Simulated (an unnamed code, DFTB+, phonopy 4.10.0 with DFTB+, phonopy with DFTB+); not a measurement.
# SrO (P6_3/mmc): cheap methods against DFT phonons, part 3 of 3

Wanted: phonons of SrO (P6_3/mmc) from tight binding beside DFT.

unnamed code; DFT LDA, scalar-relativistic, plane waves, PAW (first level; the others are named where they enter).

So far, highest frequency (cm⁻¹): step 5 (linear response in the unnamed code) 490.

**8. From forces to phonons, DFTB+ GFN1-xTB (own cell)**

Level of this step: GFN1-xTB tight binding, periodic (phonopy 4.10.0 with DFTB+).

Forces over shifts give the constants, symmetry fills in the rest, and the drift of the forces is removed so that the acoustic modes vanish at Γ. Only wavevectors that fit the supercell are exact.

File phonons.py:

```python
import numpy as np
import phonopy

ph = phonopy.load('phonopy_disp.yaml', produce_fc=False, is_nac=False)
f = np.load('forces.npy')
ph.forces = f - f.mean(axis=1, keepdims=True)
ph.produce_force_constants()
ph.symmetrize_force_constants()
ph.run_mesh([3, 3, 2], is_gamma_center=True)
m = ph.get_mesh_dict()
for q, w, x in zip(m['qpoints'], m['weights'], m['frequencies']):
    print('q', np.round(q, 4), 'weight', w, 'THz', np.round(x, 3))
ph.run_mesh([15, 15, 15], is_gamma_center=True)
ph.run_thermal_properties(temperatures=[100, 300], cutoff_frequency=0.05)
for t, F, S, C in zip(*ph.thermal_properties.thermal_properties):
    print(f'T {t:.0f} K  F {F:.3f} kJ/mol  S {S:.3f} J/K/mol  Cv {C:.3f} J/K/mol')
```

On the command line:

```console
python phonons.py
```

The program printed:

```text
<dir> DeprecationWarning: get_mesh_dict() is deprecated. Use the mesh property to access the Mesh result object; its qpoints, weights, frequencies, eigenvectors, and group_velocities attributes replace the dict keys.
  m = ph.get_mesh_dict()
q [0. 0. 0.] weight 1 THz [-0.    -0.    -0.     8.017  8.017 10.024 10.024 15.311 15.311 17.374
 24.021 25.373]
q [0.3333 0.     0.    ] weight 6 THz [ 3.288  6.725  7.717  8.49   9.982 11.58  12.333 14.497 15.259 15.333
 23.137 25.288]
q [0.3333 0.3333 0.    ] weight 2 THz [ 2.911  8.033  8.033 10.866 10.866 11.205 11.205 14.661 14.661 15.665
 22.22  25.196]
q [ 0.   0.  -0.5] weight 1 THz [ 8.511  8.511  8.511  8.511 11.305 11.305 11.305 11.305 12.737 12.737
 25.13  25.13 ]
q [ 0.3333  0.     -0.5   ] weight 6 THz [ 7.575  7.575  8.67   8.67  10.631 10.631 11.509 11.509 15.469 15.469
 24.052 24.052]
q [ 0.3333  0.3333 -0.5   ] weight 2 THz [ 7.978  7.978  9.477  9.477 10.217 10.217 11.241 11.241 16.568 16.568
 23.862 23.862]
T 100 K  F 30.713 kJ/mol  S 6.669 J/K/mol  Cv 18.131 J/K/mol
T 300 K  F 24.626 kJ/mol  S 55.197 J/K/mol  Cv 70.438 J/K/mol
```

Numbers from this step:

```yaml
mean_frequency: 430.2 cm⁻¹
debye_temperature_second_moment: 878 K
logarithmic_mean_frequency: 388.7 cm⁻¹
highest_optical_zone_centre_mode_no_lo_to_term: 846.4 cm⁻¹
lowest_optical_zone_centre_mode: 267.4 cm⁻¹
lowest_mode_on_the_q_mesh_acoustic_ones_at_the_zone_centre_apart: 97.11 cm⁻¹
zero_point_energy_per_atom: 80.01 meV
heat_capacity_at_300_k: 17.61 J/(mol atoms K)
vibrational_entropy_at_300_k: 13.81 J/(mol atoms K)
```

No LO-TO term; unit eigenvectors of the mass-weighted matrix. Modes at Γ, with each element's share of the kinetic energy:

```tsv
mode	frequency (cm⁻¹)	Sr %	O %
1	0.0	85	15
2	0.0	85	15
3	0.0	85	15
4	267.4	0	100
5	267.4	0	100
6	334.4	15	85
7	334.4	15	85
8	510.7	100	0
9	510.7	100	0
10	579.5	100	0
11	801.2	15	85
12	846.3	0	100
```

Frequencies (cm⁻¹) at each irreducible wavevector; negative means imaginary. Frequencies by wavevector:

```tsv
q (fractions)	star	mode 1	mode 2	mode 3	mode 4	mode 10	mode 11	mode 12
0 0 0	1	0	0	0	267.4	579.5	801.2	846.4
0.3333 0 0	6	109.7	224.3	257.4	283.2	511.4	771.8	843.5
0.3333 0.3333 0	2	97.11	267.9	267.9	362.4	522.5	741.2	840.4
0 0 -0.5	1	283.9	283.9	283.9	283.9	424.9	838.2	838.2
0.3333 0 -0.5	6	252.7	252.7	289.2	289.2	516	802.3	802.3
0.3333 0.3333 -0.5	2	266.1	266.1	316.1	316.1	552.7	796	796
```

Phonopy, no LO-TO term. The phonon branches at the labelled points (cm⁻¹):

```tsv
point	branch 1	branch 2	branch 3	branch 4	branch 9	branch 10	branch 11	branch 12
Γ	0	0	0	267	511	580	801	846
M	102	129	168	288	524	557	751	842
K	97	268	268	362	489	522	741	840
Γ	0	0	0	267	511	580	801	846
A	284	284	284	284	425	425	838	838
L	289	289	326	326	477	477	792	792
H	266	266	316	316	553	553	796	796
A	284	284	284	284	425	425	838	838
jump to L	289	289	326	326	477	477	792	792
M	102	129	168	288	524	557	751	842
jump to H	266	266	316	316	553	553	796	796
K	97	268	268	362	489	522	741	840
```

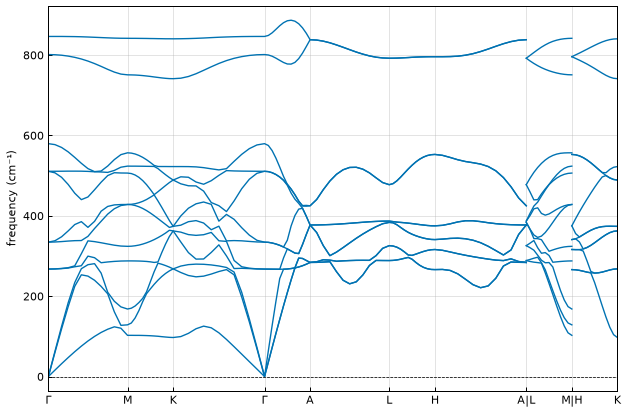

Phonon branches along the path.

The phonon density of states has structure finer than the step of the table below, so its rows give means over 50 cm⁻¹, whole bins alone (the curve runs from -10 to 923 cm⁻¹). Peaks (cm⁻¹: height): O 283.4: 0.0428, 330.4: 0.0352, 764.7: 0.0234, 841.0: 0.0251; Sr 248.2: 0.0176, 301.0: 0.0141, 359.7: 0.0151, 406.7: 0.0148, 441.9: 0.0194, 471.2: 0.0213, 512.3: 0.0321.

Phonopy on the run's constants, 17x17x11 mesh, Gaussian sigma 6.7 cm-1. Table of phonon density of states by wavenumber; means over each step; values in 1/cm⁻¹/cell:

```tsv
wavenumber (cm⁻¹)	O	Sr
50	4.9e-5	2.9e-4
100	2.7e-4	0.00259
150	6.3e-4	0.00499
200	0.00264	0.0103
250	0.0110	0.0137
300	0.0320	0.0109
350	0.0221	0.0106
400	0.00712	0.0103
450	0.00307	0.0165
500	0.00175	0.0251
550	0.00131	0.0127
600	3.8e-7	3.3e-5
650	0	0
700	2.1e-6	0
750	0.0110	5.1e-4
800	0.0132	7.4e-4
850	0.0134	6.5e-4
```

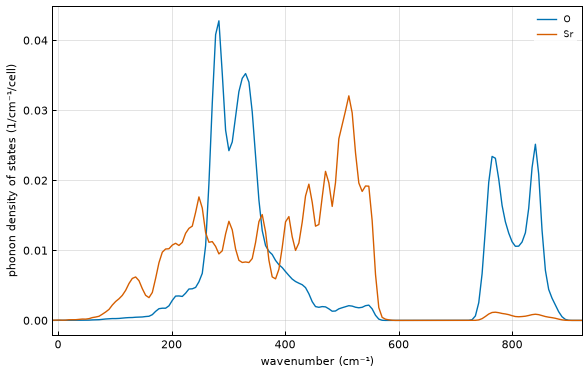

Phonon density of states, plotted against wavenumber.

Harmonic thermodynamic functions per atom, summed over the density of states scaled to three modes an atom; melting is ignored. Thermodynamic functions:

```tsv
T (K)	F_vib (meV/atom)	S (J/mol-atom/K)	C_V (J/mol-atom/K)
0	80.01	0	0
50	79.99	0.191	0.65
100	79.57	1.679	4.538
200	74.92	7.596	12.89
300	63.77	13.81	17.61
400	46.56	19.27	20.18
500	24.1	23.94	21.65
600	-2.85	27.98	22.55
700	-33.71	31.5	23.14
800	-68	34.62	23.53
900	-105.3	37.41	23.82
1000	-145.4	39.93	24.02
```

The top of the spectrum, reached at another wavevector, goes from 490 cm⁻¹ in the first level to 887 cm⁻¹, in a cell 11.0 % larger.

**9. Side by side: unnamed-code LDA and DFTB+ GFN1-xTB (own cell)**

Modes are matched by rank at each shared wavevector, so modes of unlike symmetry can be paired where their order differs.

Numbers from this step:

- root-mean-square difference: 231.3 cm⁻¹
- largest difference: 527.1 cm⁻¹

The 12 of 69 modes that differ most. Frequencies side by side:

```tsv
q (reciprocal lattice)	mode	unnamed-code LDA (cm⁻¹)	DFTB+ GFN1-xTB (own cell) (cm⁻¹)
0 0 0	11	274.1	801.2
0 0 0	12	485.4	846.4
0 0 -0.5	11	490.5	838.2
0 0 -0.5	12	490.5	838.2
0 0.3333 0	11	402.1	771.8
0 0.3333 0	12	451.7	843.5
0 0.3333 -0.5	11	404.2	802.3
0 0.3333 -0.5	12	404.2	802.3
0.3333 0.3333 0	11	351.9	741.2
0.3333 0.3333 0	12	381.2	840.4
0.3333 0.3333 -0.5	11	365.1	796
0.3333 0.3333 -0.5	12	365.1	796
```

Differences on the mesh leave out the acoustic modes at Γ and count each listed wavevector once.

The largest difference on the solved modes is 527.1 cm⁻¹, 107 % of the first level's highest frequency, between 274 and 801 cm⁻¹ as paired by rank.

**10. Displaced cells, DFTB+ GFN2-xTB**

Extended tight binding keeps a minimal basis and fitted matrix elements, to save cost against DFT; its parameters were fitted to molecules.

This step: GFN2-xTB tight binding, periodic (DFTB+ 25.1).

File forces.py:

```python
import os
import numpy as np
from ase.io import read, write
from ase.units import Rydberg
from ase.calculators.dftb import Dftb
from glob import glob

def calculator(label):
    return Dftb(label=label, directory=label, kpts={'size': (2, 2, 2), 'gamma': True}, Hamiltonian_='xTB', Hamiltonian_Method='GFN2-xTB', Hamiltonian_SCCTolerance=1e-8, Hamiltonian_MaxSCCIterations=200, Hamiltonian_Filling='Fermi { Temperature [K] = 300 }', Hamiltonian_Mixer='Broyden { MixingParameter = 0.1 }')

forces = []
for name in sorted(glob('POSCAR-*')):
    atoms = read(name, format='vasp')
    atoms.calc = calculator(name.replace('POSCAR', 'disp'))
    forces.append(atoms.get_forces())
    print(name, 'energy', round(atoms.get_potential_energy(), 6), 'eV  largest force', round(float(abs(forces[-1]).max()), 5), 'eV/A', flush=True)
np.save('forces.npy', np.array(forces))
```

File POSCAR:

```
Sr O 
 1.0000000000000000
     3.4776782581439556    0.0000000028143672   -0.0000000000000000
    -1.7388391315092913    3.0117577163342983   -0.0000000000000000
    -0.0000000000000000   -0.0000000000000000    6.0860098004780427
 Sr  O  
   2   2
Direct
  0.3333333333333333  0.6666666666666667  0.2500000000000000
  0.6666666666666667  0.3333333333333331  0.7499999999999999
  0.0000000000000000  0.0000000000000000  0.0000000000000000
  0.0000000000000000  0.0000000000000000  0.5000000000000000
```

File displace.py:

```python
import phonopy
from phonopy.interface.calculator import read_crystal_structure, write_supercells_with_displacements
cell, info = read_crystal_structure('POSCAR', interface_mode='vasp')
ph = phonopy.Phonopy(cell, supercell_matrix=[3, 3, 2], primitive_matrix='P')
ph.generate_displacements(distance=0.03)
write_supercells_with_displacements('vasp', ph.supercell, ph.supercells_with_displacements)
ph.save('phonopy_disp.yaml')
print(len(ph.supercells_with_displacements), 'displaced supercells of', len(ph.supercell), 'atoms')
```

On the command line:

```console
python displace.py
OMP_NUM_THREADS=2 python forces.py
```

The program printed:

```text
Note: The following floating-point exceptions are signalling: IEEE_INVALID_FLAG IEEE_DIVIDE_BY_ZERO IEEE_OVERFLOW_FLAG IEEE_UNDERFLOW_FLAG IEEE_DENORMAL
ERROR STOP
ase.calculators.calculator.CalculationFailed: Calculator "dftb" failed with command "dftb+ > disp-001.out" failed in <dir> with error code 1
```

The run ended with an error: “ase.calculators.calculator.CalculationFailed”.

The program stopped before it gave forces, so this level gives no phonons.

**11. The ladder**

Results are set side by side.

The reference's highest value is that of its solved modes. Ladder, by row:

```tsv
level	volume (Å³/atom)	highest (cm⁻¹)	mean of the real modes (cm⁻¹)	deepest imaginary point, path included (cm⁻¹; 0: none)	zero-point energy (eV/cell)	CPU time (s)
unnamed-code LDA	15.94	490.5	233.6	0	0.1738	113.5
DFTB+ GFN1-xTB (own cell)	17.69	886.7	430.2	0	0.32	-
```

The highest mode spans 490.5 to 886.7 cm⁻¹ over the rows.

**12. Summary of results**

```json
{"space group after relaxation": "P6_3/mmc", "volume per atom": "15.9 Å³", "gap on the k-mesh": "2.94 eV", "highest optical zone-centre mode (no LO-TO term) (first level)": "485.4 cm⁻¹", "lowest mode on the q mesh (acoustic ones at the zone centre apart) (first level)": "76.4 cm⁻¹", "zero-point energy per atom (first level)": "43.4 meV", "heat capacity at 300 K (first level)": "22.2 J/(mol atoms K)", "highest frequency, unnamed-code LDA": "490.5 cm⁻¹", "highest frequency, DFTB+ GFN1-xTB (own cell)": "886.7 cm⁻¹"}
```

Each in its own relaxed cell, DFTB+ GFN1-xTB misses unnamed-code LDA by 47 % of its highest frequency (root mean square). With unnamed-code LDA, SrO is stable on the wavevectors solved, and its spectrum reaches 490 cm⁻¹. Where modes are paired by rank, a crossing of modes can hide larger changes than these shares show. Run on this crystal but set aside and not shown: DFTB+ GFN1-xTB (far from the first level; it missed the first level by 77 % in the root mean square). No phonons were obtained from DFTB+ GFN2-xTB. No LO-TO term was added to the displaced-cell results, so polar modes near Γ lack their splitting. Fitted and semiempirical models are trusted only near the systems that they were fitted to. These are harmonic frequencies at zero temperature: anharmonic shifts and linewidths and thermal expansion are left out. The structure comes from a database and need not be the phase that is stable at ambient conditions.

[Host names and launcher messages were left out of these logs when they were recorded.]

[Logs are printed without paths, hosts, clocks, repeated set-up lines and the standing remarks that a program may print on its own settings, such as how far it seeks lower states.]

[Hosts, paths, dates, database ids (printed as entryN), source tags and the programs' standing remarks are cut or masked in the printed files.]
